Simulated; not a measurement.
# NaHF₂: Seebeck coefficient of holes by PBEsol and r²SCAN

NaHF₂ in the trigonal space group R3̄m, with a = 3.479 Å and c = 13.730 Å. The same cell, computed in the unnamed code with PBEsol and r²SCAN; rigid bands, constant relaxation time.

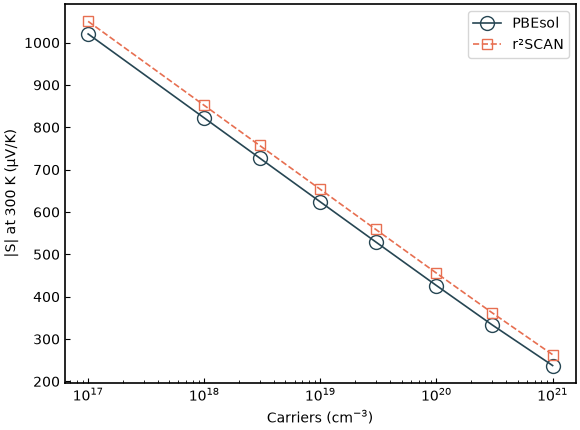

| functional | gap (eV) | |S| at 10²⁰ cm⁻³ (µV/K) |
| --- | --- | --- |
| PBEsol | 6.90 | 426 |
| r²SCAN | 7.70 | 456 |

At 10²⁰ cm⁻³ the functionals agree on |S| of holes to within 30 µV/K. A crystal with so wide a gap can hardly be doped like this; the curves show what its bands alone would give.

Wall times in the study that this comes from, which may hold more runs than are used here (unnamed code, NaHF2, 4 atoms), all on 2 threads of Arm Neoverse N1, shared host:

| run | level | k-mesh | cutoff | dense mesh | runs | wall time |
| --- | --- | --- | --- | --- | --- | --- |
| SCF | PBEsol | 6×6×6 | 420 eV | – | 1 | 1.8 s |
| cell relaxation | PBEsol | 9×9×9 | 420 eV | – | 2 | 11 to 18 s each |
| SCF, dense-mesh levels and bands, from a saved state | PBEsol | 9×9×9 | 420 eV | 18×18×18 | 1 | 16 s |
| SCF and states at listed k-points, from a saved state | PBEsol | 9×9×9 | 420 eV | – | 3 | 2.9 to 5.9 s each |
| SCF | r2SCAN | 9×9×9 | 500 eV | – | 2 | 2.5 to 8.6 s each |
| SCF, dense-mesh levels and bands, from a saved state | r2SCAN | 9×9×9 | 500 eV | 18×18×18 | 1 | 35 s |
| SCF and states at listed k-points, from a saved state | r2SCAN | 9×9×9 | 500 eV | – | 2 | 7.2 to 14 s each |
